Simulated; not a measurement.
# Bands by layer and vacuum level of trilayer T-SnSe2, part 2 of 4

Aim: the bands that angle-resolved photoemission would see on trilayer T-SnSe2, and the vacuum level. Spin–orbit coupling is left out of the bands unless a step names it.

DFT, PBEsol, plane-wave PAW, default files, scalar-relativistic.

So far, gap on the k-mesh (eV): step 2 (relaxing the atoms) 0.596.

### 3. Bands by layer

This is the main run. States are solved along the surface zone's path and weighed by where they lie along the normal, since photoemission sees the top layers.

File input.yaml:

```yaml
crystal:
  lattice:
    - [3.8110000001, 0.0, 0.0]
    - [-1.9055000001, 3.3004228139, 0.0]
    - [0.0, 0.0, 30.327728]
  atoms:
    - { symbol: Se, position: [0.3333333333, 0.6666666667, 0.7400538887] }
    - { symbol: Sn, position: [0.0, 0.0, 0.6880900811] }
    - { symbol: Se, position: [0.6666666667, 0.3333333333, 0.635964668] }
    - { symbol: Se, position: [0.3333333333, 0.6666666667, 0.5519914999] }
    - { symbol: Sn, position: [0.0, 0.0, 0.5] }
    - { symbol: Se, position: [0.6666666667, 0.3333333333, 0.4480085001] }
    - { symbol: Se, position: [0.3333333333, 0.6666666667, 0.364035332] }
    - { symbol: Sn, position: [0.0, 0.0, 0.3119099189] }
    - { symbol: Se, position: [0.6666666667, 0.3333333333, 0.2599461113] }
kpoints:
  mp_grid: { grid: [12, 12, 1] }
scf:
  occupations: { method: fermi_dirac, width: 0.02 }
  n_extra_bands: 13
hamiltonian:
  xc: pbesol
  pseudopotentials: { kind: paw }
output:
  forces: true
  write_potential: true
  volumetric_format: []
  dos:
    projected: true
    de: 0.05
    e_range: [-30, 12]
    method: { smearing: { sigma: 0.12, scheme: gaussian } }
  eigenstates:
    kpoints:
      - [0.33333333, 0.33333333, 0.0]
      - [0.31666667, 0.31666667, 0.0]
      - [0.3, 0.3, 0.0]
      - [0.28333333, 0.28333333, 0.0]
      - [0.26666667, 0.26666667, 0.0]
      - [0.25, 0.25, 0.0]
      # [... 40 more points ...]
      - [0.36666667, 0.26666667, 0.0]
      - [0.35, 0.3, 0.0]
    e_range: [-8.0, 6.0]
    unfold:
      supercell_matrix: [[1, 0, 0], [0, 1, 0], [0, 0, 1]]
      layers:
        axis: 3
        edges: [0.128054, 0.337972, 0.421973, 0.578027, 0.662027, 0.871946]
```

Started as:

```sh
$ dft run input.yaml --threads 4 --pin off --max-ram 11264MiB --backend cpu --events-out ev --progress --plain --runs-dir out
```

Numbers of over 12 decimals in the logs are rounded to 6 here.

What it wrote:

```text
[...]
Crystal: 9 atoms, lattice volume = 381.459 Å³
Basis set: ecut = 420 eV, 7481 PW (Γ), exchange–correlation on 54×54×432 points (8 copies of the dense FFT grid, shifted against one another)
Bands: 82, of which v1, the nominal top of the filled ones, is band 69 counted from 1 (68 counted from 0)
Symmetry: 12 space group operations
[...]
k-points: 19 of 144
[...]
SCF iter   1: F=—  HF=-50397.551656 eV  |F-HF|=—  |Δ(HF+E_count)|=         —  Δρ=1.85e-3  dr2=2.17e-2  ethr=1.77e-3  ⟨swp⟩=7.5  Hψ=6159  notcnv=0  defer=7
[...]
SCF iter   9: F=-50397.541289 eV  HF=-50397.541289 eV  |F-HF|=1.23e-8  |Δ(HF+E_count)|=   1.27e-7  Δρ=1.08e-6  dr2=3.57e-9  ethr=4.24e-11  ⟨swp⟩=9.1  Hψ=9910  notcnv=0
SCF 1 converged in 9 iterations: F = -50397.541289 eV  dr2 = 3.57e-9
[...]
NSCF: frozen V_eff on 48 k-points
[...]
SCF converged after 9 iterations
an eigenvalue changed by more than its tolerance at an iteration that met the thresholds in force, so the SCF went on 1 time: the last check found none over its tolerance
Free energy (F): -50397.541289 eV
[...]
Internal energy: -50397.541289 eV  (E = F + TS)
E sigma→0 (E₀):  -50397.541289 eV
Entropy (-TS):   -0.000000 eV (-0.000 meV/atom)
Fermi energy:    3.007079 eV
[...]
--- Forces (eV/Å), atoms counted from 1 ---
  atom   1  Se     0.00000000     0.00000000     0.08123154
  atom   2  Sn     0.00000000    -0.00000000     0.08411320
  atom   3  Se    -0.00000000    -0.00000000     0.01477321
  atom   4  Se     0.00000000     0.00000000     0.02076891
  atom   5  Sn     0.00000000     0.00000000     0.00000000
  atom   6  Se    -0.00000000    -0.00000000    -0.02076891
  atom   7  Se     0.00000000     0.00000000    -0.01477321
  atom   8  Sn    -0.00000000     0.00000000    -0.08411320
  atom   9  Se    -0.00000000    -0.00000000    -0.08123154
  max |Σ_I F_I| component: 1.56e-17 eV/Å
--- Band table (eV; the first three rows and the last of 19) ---
  k-point 0: bands = [... 65 lower, 2.3317, 2.3317, 2.4225, 2.4225, 3.6776, 4.3936, 5.0171, 5.4309, ... 9 higher]
  k-point 1: bands = [... 65 lower, 2.1827, 2.3953, 2.5085, 2.5692, 4.2758, 4.6681, 4.9815, 5.8367, ... 9 higher]
  k-point 2: bands = [... 65 lower, 2.1196, 2.3947, 2.5645, 2.6718, 4.3427, 4.6975, 4.9981, 6.1645, ... 9 higher]
  k-point 18: bands = [... 65 lower, 1.5534, 1.5534, 2.2726, 2.2726, 3.4899, 4.2220, 4.9454, 7.1221, ... 9 higher]
```

Run time: 54 s. Hardware: 4 threads of Intel Xeon at 2.50GHz (Skylake/Cascade Lake), shared host; peak memory 1.5 GiB.

Reading the cycles: dr2 is the Hartree energy of the density residual (eV), the measure of convergence; HF is the Harris–Foulkes estimate of the energy, which meets the free energy F at convergence.

This step gave:

```yaml
free_energy: -50397.5413 eV
fermi_energy: 3.007 eV
gap_on_the_k_mesh: 0.5101 eV
zero_of_energy: valence-band maximum
share_of_occupied_states_in_no_projected_shell: 0.0047 of the occupied states in the window
ionisation_potential_upper_face: 5.702 eV
upper_vacuum_level_less_the_lowest_empty_level_kohn_sham_affinity: 5.225 eV
ionisation_potential_lower_face: 5.702 eV
gap_on_the_path: 0.477 eV
```

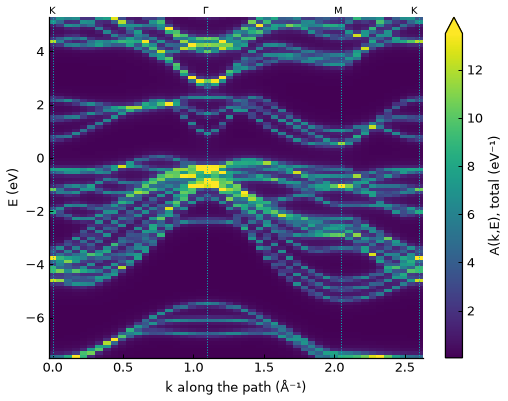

A(k,E), total over k along the path and E. Zero: valence-band maximum.

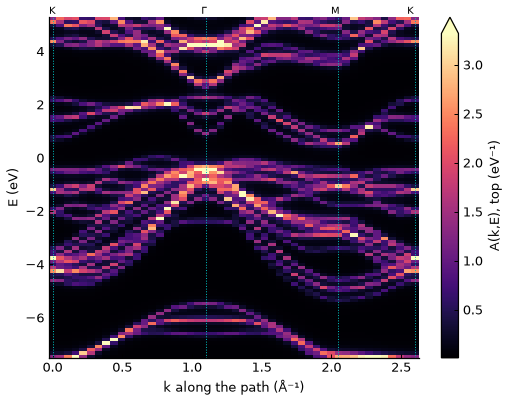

A(k,E), top over k along the path and E. Zero: valence-band maximum.

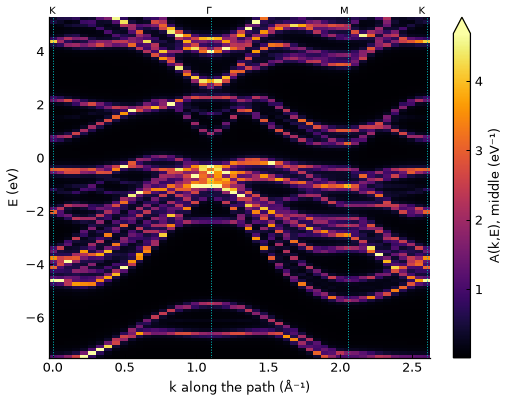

A(k,E), middle over k along the path and E. Zero: valence-band maximum.

Peaks of A(k,E) at the labelled points: for each region the eleven nearest the zero at most, each over 6 % of that point's highest, and the highest may be left out; weight and spread sum the levels within three half widths or 0.3 eV, so near peaks share levels. Peaks of the spectral function, the first 40 of 99 rows:

| point | weight on | E (eV) | A (1/eV) | weight near the peak | rms spread of levels (eV) |
| --- | --- | --- | --- | --- | --- |
| K | total | -4.21 | 14.3 | 3 | 0.051 |
| K | total | -4.11 | 9.299 | 3 | 0.051 |
| K | total | -3.79 | 17.43 | 3 | 0.019 |
| K | total | -3.47 | 6.823 | 2 | 0.147 |
| K | total | -2.01 | 12.65 | 2 | 0 |
| K | total | -1.21 | 12.68 | 2 | 0 |
| K | total | -0.49 | 12.69 | 2 | 0 |
| K | total | 0.73 | 6.43 | 1 | 0 |
| K | total | 1.47 | 6.391 | 1 | 0 |
| K | total | 2.19 | 6.424 | 1 | 0 |
| K | total | 4.37 | 12.69 | 2 | 0 |
| K | top | -4.61 | 1.443 | 0.213 | 0 |
| K | top | -4.21 | 3.962 | 0.704 | 0.039 |
| K | top | -3.79 | 4.316 | 0.757 | 0.019 |
| K | top | -3.47 | 1.229 | 0.449 | 0.143 |
| K | top | -2.01 | 2.394 | 0.378 | 0 |
| K | top | -1.21 | 3.568 | 0.565 | 0 |
| K | top | -0.49 | 1.973 | 0.309 | 0 |
| K | top | 0.73 | 0.938 | 0.145 | 0 |
| K | top | 1.47 | 1.906 | 0.3 | 0 |
| K | top | 2.19 | 1.178 | 0.183 | 0 |
| K | top | 4.37 | 2.694 | 0.424 | 0 |
| K | middle | -4.61 | 6.627 | 1.031 | 0 |
| K | middle | -4.11 | 3.65 | 0.601 | 0.035 |
| K | middle | -3.79 | 4.817 | 0.736 | 0.004 |
| K | middle | -3.47 | 2.655 | 0.413 | 0.041 |
| K | middle | -2.01 | 4.571 | 0.725 | 0 |
| K | middle | -1.21 | 0.811 | 0.121 | 0 |
| K | middle | -0.49 | 5.035 | 0.797 | 0 |
| K | middle | 0.73 | 2.718 | 0.425 | 0 |
| K | middle | 2.19 | 2.68 | 0.42 | 0 |
| K | middle | 4.37 | 4.423 | 0.699 | 0 |
| K | middle | 5.13 | 0.893 | 0.134 | 0 |
| Γ | total | -2.37 | 6.249 | 1 | 0 |
| Γ | total | -1.47 | 6.812 | 1 | 0 |
| Γ | total | -1.03 | 15.89 | 6 | 0.099 |
| Γ | total | -0.93 | 16.84 | 6 | 0.099 |
| Γ | total | -0.79 | 16.29 | 8 | 0.161 |
| Γ | total | -0.59 | 16.15 | 9 | 0.166 |
| Γ | total | -0.43 | 19.96 | 7 | 0.102 |

The DOS has structure finer than the step of the table below, so its rows give means over 2 eV, whole bins alone (the curve runs from -23.3 to 4.93 eV). Peaks (eV: height): total -21.4: 111, -12.0: 13.5; Se 4p -2.9: 5.69, -1.2: 9.15, -0.6: 9.78, 1.5: 3.31; Se 4s -12.0: 12.0; Sn 5p -12.5: 1.31, -2.9: 1.78, 4.1: 4.51; Sn 5s -7.4: 3.65, -6.6: 1.87, 1.5: 1.74, 1.9: 1.52.

Table of DOS by E, zero at the valence-band maximum; means over each step; values in states/eV/cell:

| E (eV) | total | Se 4p | Se 4s | Sn 5p | Sn 5s | Sn 4d |
| --- | --- | --- | --- | --- | --- | --- |
| -22 | 15.0 | 0.0339 | 0.0242 | 0.00346 | 3.8e-4 | 14.9 |
| -20 | 0.0278 | 2.9e-5 | 0 | 0 | 0 | 0.0277 |
| -18 | 0 | 0 | 0 | 0 | 0 | 0 |
| -16 | 0 | 0 | 0 | 0 | 0 | 0 |
| -14 | 1.33 | 0.0564 | 0.884 | 0.159 | 0.229 | 8.4e-4 |
| -12 | 4.67 | 0.0660 | 3.87 | 0.589 | 0.116 | 0.0254 |
| -10 | 0 | 0 | 0 | 0 | 0 | 0 |
| -8 | 1.51 | 0.535 | 0.108 | 0.00180 | 0.853 | 0.00129 |
| -6 | 1.74 | 0.686 | 0.320 | 0.0807 | 0.644 | 0.00102 |
| -4 | 4.55 | 3.08 | 0.146 | 1.23 | 0.0461 | 0.00541 |
| -2 | 6.70 | 5.44 | 0.138 | 0.959 | 0.0729 | 0.0138 |
| 0 | 4.03 | 3.60 | 0.0423 | 0.119 | 0.184 | 0.0127 |
| 2 | 2.51 | 1.49 | 0.0315 | 0.125 | 0.768 | 0.00125 |

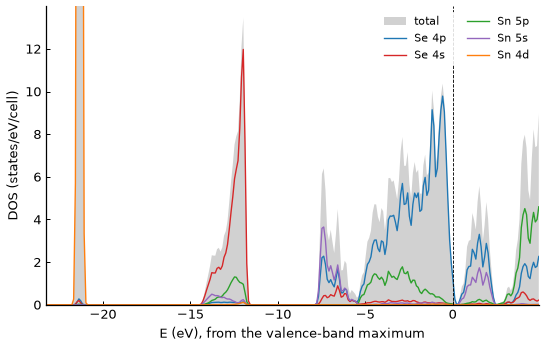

DOS against E. The peaks of deep states run off the scale.

Sums over each group's atoms; a table of it gives point samples, which can step over narrow peaks. The DOS of the group by E, zero at the valence-band maximum; 7 of 15 lines; values in states/eV:

| E (eV) | other layers: Se 4p | other layers: Se 4s | layer 1: Se 4p | layer 3: Se 4p | layer 2: Sn 5p | other layers: Sn 5p | middle: Sn 5p |
| --- | --- | --- | --- | --- | --- | --- | --- |
| -15.0 | 0 | 0 | 0 | 0 | 0 | 0 | 0 |
| -12.5 | 0.0763 | 3.74 | 0.0140 | 0.0210 | 0.418 | 0.418 | 0.389 |
| -10.0 | 0 | 0 | 0 | 0 | 0 | 0 | 0 |
| -7.5 | 1.16 | 0.174 | 0.255 | 0.282 | 0.00122 | 0.00122 | 0.00183 |
| -5.0 | 0.968 | 0.0463 | 0.119 | 0.215 | 0.167 | 0.167 | 0.304 |
| -2.5 | 2.93 | 0.106 | 0.747 | 0.684 | 0.431 | 0.431 | 0.418 |
| 0.0 | 1.00 | 0.0170 | 0.143 | 0.215 | 0.0120 | 0.0120 | 0.00685 |
| 2.5 | 0.0596 | 0.00549 | 0.00974 | 0.0112 | 0.00819 | 0.00819 | 0.00731 |

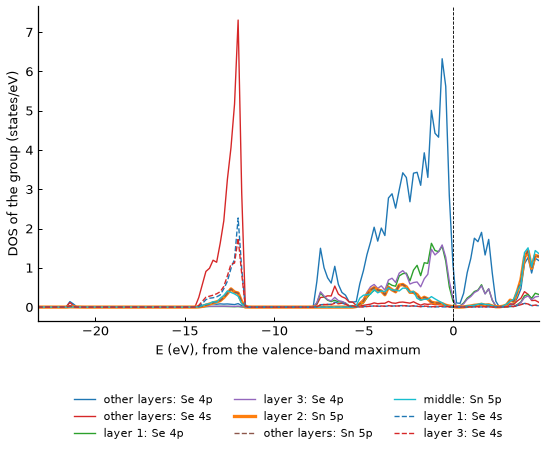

DOS of the group against E.

Simulated valence spectra by photon energy, shown to 13 eV, since a deeper line would dwarf them at some energies; the 100 % can be that line's tail at the edge; this run's widths, added to any smearing of the DOS itself: Gaussian 0.35 eV, Lorentzian 0.2 eV. Table of intensity by binding energy, zero at the valence-band maximum; values in % of the maximum within 13 eV:

| binding energy (eV) | 21.2 eV | 60 eV | 1486.7 eV | 5950 eV |
| --- | --- | --- | --- | --- |
| -1 | 2.07 | 1.60 | 1.49 | 0.731 |
| 0 | 26.9 | 12.1 | 18.1 | 8.70 |
| 1 | 97.6 | 48.5 | 62.0 | 29.8 |
| 2 | 68.8 | 32.8 | 46.0 | 23.6 |
| 3 | 63.9 | 29.5 | 45.3 | 24.7 |
| 4 | 41.2 | 19.6 | 30.8 | 17.4 |
| 5 | 19.9 | 9.58 | 15.8 | 9.26 |
| 6 | 7.69 | 10.4 | 12.8 | 11.1 |
| 7 | 15.4 | 18.9 | 27.2 | 25.0 |
| 8 | 2.40 | 4.18 | 4.17 | 3.66 |
| 9 | 0.506 | 2.81 | 1.26 | 0.942 |
| 10 | 0.292 | 3.39 | 1.42 | 1.11 |
| 11 | - | 5.86 | 3.48 | 3.15 |
| 12 | - | 96.7 | 94.3 | 94.1 |

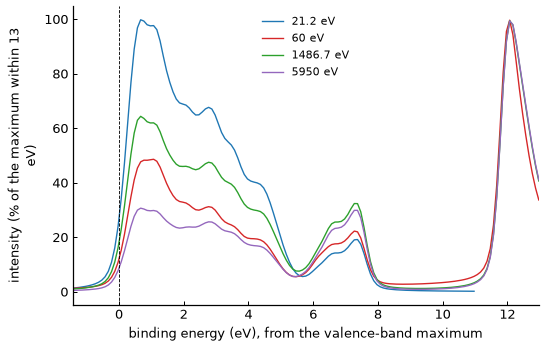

Intensity, plotted against binding energy.

Maxima picked by a test of local sharpness, so broad peaks and shoulders can be missing; peaks within 0.45 eV of a curve's cut are left out. Valence peaks, by row:

| photon energy (eV) | binding energy (eV) | height (% of the maximum within 13 eV) | main shell | its share (%) |
| --- | --- | --- | --- | --- |
| 21.2 | 7.346 | 19.37 | Se 4p | 99.02 |
| 21.2 | 2.796 | 67.7 | Se 4p | 91.55 |
| 21.2 | 0.6958 | 100 | Se 4p | 98.82 |
| 60 | 21.35 | 14989 | Sn 4d | 99.99 |
| 60 | 12.05 | 100 | Se 4s | 73.47 |
| 60 | 7.296 | 22.42 | Sn 5s | 42.63 |
| 60 | 2.796 | 31.25 | Se 4p | 71.42 |
| 60 | 1.046 | 48.64 | Se 4p | 76 |
| 60 | 0.7958 | 48.31 | Se 4p | 75.59 |
| 1487 | 21.35 | 1929 | Sn 4d | 99.9 |
| 1487 | 12.1 | 100 | Se 4s | 91.54 |
| 1487 | 7.346 | 32.7 | Sn 5s | 49.67 |
| 1487 | 2.796 | 47.58 | Se 4p | 80.14 |
| 1487 | 0.6958 | 64.38 | Se 4p | 93.69 |
| 5950 | 21.35 | 457.3 | Sn 4d | 99.68 |
| 5950 | 12.1 | 100 | Se 4s | 94.65 |
| 5950 | 7.346 | 30.2 | Sn 5s | 67.22 |
| 5950 | 2.796 | 25.72 | Se 4p | 68.23 |
| 5950 | 0.6958 | 30.7 | Se 4p | 90.18 |

The planar mean, electrostatic potential oscillates, so the rows of the table below give means over windows of 2.88 Å about each position, cut where the curve ends. Its maxima inside the range that stand out by 2 % of the span (Å: eV): 9.4: -1.07, 12.4: 3.83, 15.2: -1.06, 18.0: 3.83, 20.9: -1.07. Its minima: 8.7: -4.37, 10.2: -4.39, 14.3: -4.44, 16.0: -4.44, 20.1: -4.39, 21.6: -4.37.

From the valence-band maximum. The planar mean, electrostatic potential by z; means over each step:

| z (Å) | planar mean, electrostatic potential (eV) |
| --- | --- |
| 1.44 | 5.70 |
| 4.32 | 5.69 |
| 7.20 | 0.992 |
| 10.08 | -2.84 |
| 12.96 | -0.310 |
| 15.84 | -2.81 |
| 18.72 | -0.359 |
| 21.60 | -2.67 |
| 24.48 | 4.87 |
| 27.36 | 5.70 |

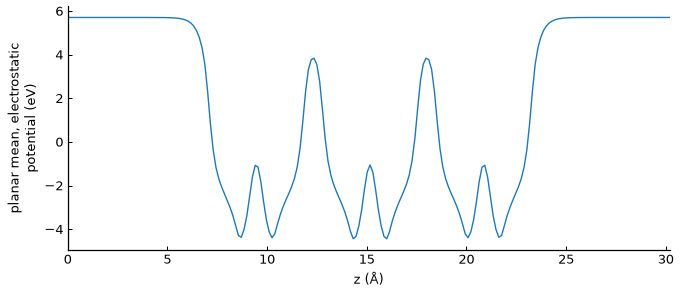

Planar mean, electrostatic potential, plotted against z.

The intensity has structure finer than the step of the table below, so its rows give means over 2.5 eV, whole bins alone (the curve runs from -23.3 to 1.43 eV). Peaks (eV: height): Se K-beta valence -1.37: 100.0; Se K-beta valence, E along x -1.47: 95.3; Se K-beta valence, E along y -1.47: 95.3; Se K-beta valence, E along z -1.27: 109; Se L3-N1 -12.17: 99.7.

Shapes are the site's partial DOS without matrix elements, which overweights lines from ligand s bands. Intensity against emission energy less the core level's binding energy, zero at the valence-band maximum; means over each step; values in % of the unpolarised maximum:

| emission energy less the core level's binding energy (eV) | Se K-beta valence | Se K-beta valence, E along x | Se K-beta valence, E along y | Se K-beta valence, E along z | Se L3-N1 |
| --- | --- | --- | --- | --- | --- |
| -20.0 | 1.14 | 1.12 | 1.12 | 1.19 | 0.911 |
| -17.5 | 1.35 | 1.31 | 1.31 | 1.43 | 1.75 |
| -15.0 | 2.33 | 2.18 | 2.18 | 2.63 | 11.2 |
| -12.5 | 4.13 | 3.88 | 3.88 | 4.62 | 67.1 |
| -10.0 | 6.72 | 6.88 | 6.88 | 6.40 | 9.80 |
| -7.5 | 20.5 | 21.1 | 21.1 | 19.3 | 6.62 |
| -5.0 | 46.3 | 46.5 | 46.5 | 46.0 | 5.02 |
| -2.5 | 89.4 | 87.3 | 87.3 | 93.6 | 3.78 |
| 0.0 | 65.2 | 61.5 | 61.5 | 72.7 | 1.36 |

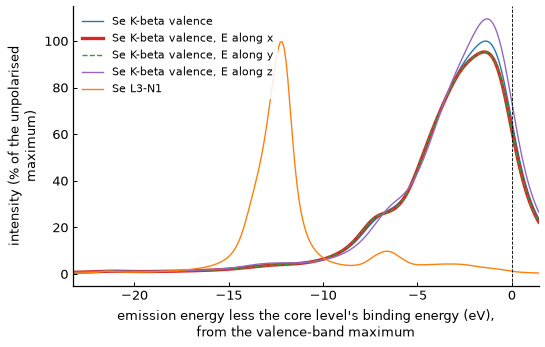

Intensity against emission energy less the core level's binding energy.

The spectra weight each projected shell by its atomic cross section (Dirac–Hartree–Slater) and angular factor, for unpolarised light with the analyser at 54.7° from the beam. Broadening, on top of any smearing of the DOS itself: a Gaussian of 0.35 eV and a Lorentzian of 0.2 eV plus 0 times the binding energy (full widths), Fermi edge at 77 K. Each atom is damped by exp[−depth/(λ cos θ)], θ = 60° from the normal, λ from the universal curve. Curves are cut 10 eV under the photon energy, above any shell that the free atom's threshold puts out of reach, or at the lower edge of the window: 11 eV at 21.2 eV, 23.3 eV at 60 eV, 23.3 eV at 1486.7 eV and 23.3 eV at 5950 eV. Dipole terms alone, which is rough above 3 keV; no background, satellites or final-state effects.

Share of each shell in the spectrum's area (%), by photon energy:

| shell | 21.2 eV | 60 eV | 1486.7 eV | 5950 eV |
| --- | --- | --- | --- | --- |
| Se 4s | 0.0 | 1.0 | 8.3 | 24.1 |
| Se 4p | 94.8 | 1.2 | 12.7 | 16.3 |
| Sn 5s | 0.1 | 0.2 | 1.7 | 5.9 |
| Sn 5p | 5.2 | 0.1 | 1.6 | 3.6 |
| Sn 4d | 0.0 | 97.4 | 75.7 | 50.0 |

Regions along c: top from 20.1 to 26.4 Å, middle from 12.8 to 17.5 Å.

States with weight above 0.08 nearest the zero at K of the zone, within the window kept, -7.6 to 5.2 eV (levels that the program groups as degenerate share a row):

| E (eV) | weight, total | weight, top | weight, middle |
| --- | --- | --- | --- |
| -4.10 | 1.00 | 0.11 | 0.53 |
| -3.79 | 2.00 | 0.48 | 0.73 |
| -3.75 | 1.00 | 0.28 | 0.01 |
| -3.46 | 1.00 | 0.17 | 0.40 |
| -2.00 | 2.00 | 0.38 | 0.72 |
| -1.20 | 2.00 | 0.56 | 0.12 |
| -0.48 | 2.00 | 0.31 | 0.80 |
| 0.74 | 1.00 | 0.14 | 0.42 |
| 1.47 | 1.00 | 0.30 | 0.03 |
| 2.19 | 1.00 | 0.18 | 0.42 |

States with weight above 0.08 nearest the zero at Γ of the zone, within the window kept, -7.6 to 5.2 eV (levels that the program groups as degenerate share a row):

| E (eV) | weight, total | weight, top | weight, middle |
| --- | --- | --- | --- |
| -1.47 | 1.00 | 0.28 | 0.10 |
| -1.03 | 2.00 | 0.09 | 1.29 |
| -0.92 | 2.00 | 0.33 | 0.29 |
| -0.79 | 2.00 | 0.48 | 0.52 |
| -0.60 | 2.00 | 0.52 | 0.87 |
| -0.48 | 1.00 | 0.21 | 0.31 |
| -0.42 | 2.00 | 0.59 | 0.11 |
| -0.33 | 2.00 | 0.31 | 0.73 |
| 0.93 | 1.00 | 0.22 | 0.31 |
| 1.64 | 1.00 | 0.28 | 0.16 |

States with weight above 0.08 nearest the zero at M of the zone, within the window kept, -7.6 to 5.2 eV (levels that the program groups as degenerate share a row):

| E (eV) | weight, total | weight, top | weight, middle |
| --- | --- | --- | --- |
| -2.26 | 1.00 | 0.23 | 0.33 |
| -1.76 | 1.00 | 0.15 | 0.38 |
| -1.10 | 1.00 | 0.15 | 0.49 |
| -1.09 | 1.00 | 0.29 | 0.06 |
| -1.04 | 1.00 | 0.21 | 0.32 |
| -0.71 | 1.00 | 0.27 | 0.02 |
| -0.41 | 1.00 | 0.14 | 0.42 |
| 0.52 | 1.00 | 0.31 | 0.07 |
| 0.55 | 1.00 | 0.18 | 0.41 |
| 1.03 | 1.00 | 0.18 | 0.45 |

The largest force component on a free atom is 0.084 eV/Å. The relaxation held a dispersion term that this run leaves out, so the two needn't agree; the term doesn't enter the levels.

[end of part 2 of 4]

[Logs are printed without paths, hosts, clocks, repeated set-up lines and the standing remarks that a program may print on its own settings, such as how far it seeks lower states.]

[Hosts, paths, dates, database ids (printed as entryN), source tags and the programs' standing remarks are cut or masked in the printed files.]

[Maps of the electrostatic potential energy from the program leave out the sawtooth potential of an applied field or a dipole correction, so their vacuum need not be flat; work functions include it.]
